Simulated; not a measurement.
## Single-point calculation of NH3

System: NH3.
Method: RKS BLYP-D4/def2-TZVPP.

The geometry comes from this level: PBE0-D4/def2-TZVP.

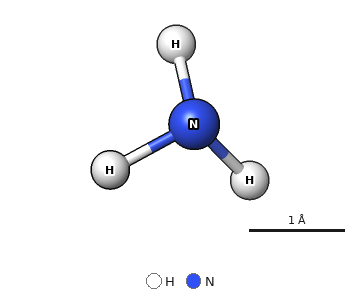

**Figure 1.** The structure (ball-and-stick view, seen at a tilt).

**Input**
```yaml
crystal:
  periodic: [false, false, false]
  atoms:
    - {symbol: H, position_ang: [1.717077, -0.617484, 0.606986]}
    - {symbol: N, position_ang: [1.313941, -1.434396, 0.164893]}
    - {symbol: H, position_ang: [0.497881, -1.692769, 0.705809]}
    - {symbol: H, position_ang: [0.985837, -1.146337, -0.748720]}
basis:
  gaussian: {orbitals: def2-TZVPP}
hamiltonian: {xc: {name: BLYP}, dispersion: d4}
```

Machine: 4 threads of Intel Xeon, 31 GiB of memory available, shared host.

Launch command:
```bash
dft run in.yaml --threads 4 --pin off --events-out ev --progress --plain --max-ram 9574MiB
```

**The program's output**
```
Functional definition: BLYP
  name "BLYP"
  cite "Becke, Phys. Rev. A 38, 3098 (1988) doi:10.1103/PhysRevA.38.3098"
  cite "Lee, Yang & Parr, Phys. Rev. B 37, 785 (1988) doi:10.1103/PhysRevB.37.785"
  parameter beta = 0.0042
  parameter a = 0.04918
  parameter b = 0.132
  parameter c = 0.2533
  parameter d = 0.349
  exchange = b88_x(beta = beta)
  correlation = lyp_c(a = a, b = b, c = c, d = d)
332 factors; their error is unknown
mean field evaluation 1: about -1530.1331 eV, gradient 7.0e1 eV
mean field evaluation 2: about -1504.8990 eV, gradient 1.1e2 eV
mean field evaluation 4: about -1539.1089 eV, gradient 1.2e0 eV
mean field evaluation 8: about -1539.1079 eV, gradient 2.0e-2 eV
mean field -1539.10792205 eV, -56.5611728905 hartree, gradient 5.3e-5 eV, S^2 0.000000; 0 other end points of the search recorded, 0 dependent functions left out
reference -1539.10810763 eV, -56.5611797103 hartree; 5, 5 occupied and 68, 68 virtual orbitals, 332 factors
Total energy: -1539.13555701 eV, -56.5621884565 hartree
```

**Results in brief**

- outcome: converged
- total energy: −1539.1356 eV
- mean-field energy: −1539.1081 eV
- dispersion energy: −0.0274 eV
- SCF solution under orbital rotations: stable
- peak memory: 0.39 GiB

The BLYP-D4/def2-TZVPP run behind this (4 atoms in its input) took 0.15 s of wall time on 4 threads of Intel Xeon 6975P-C. The machine was shared, so the time is rough. The program was a development build.
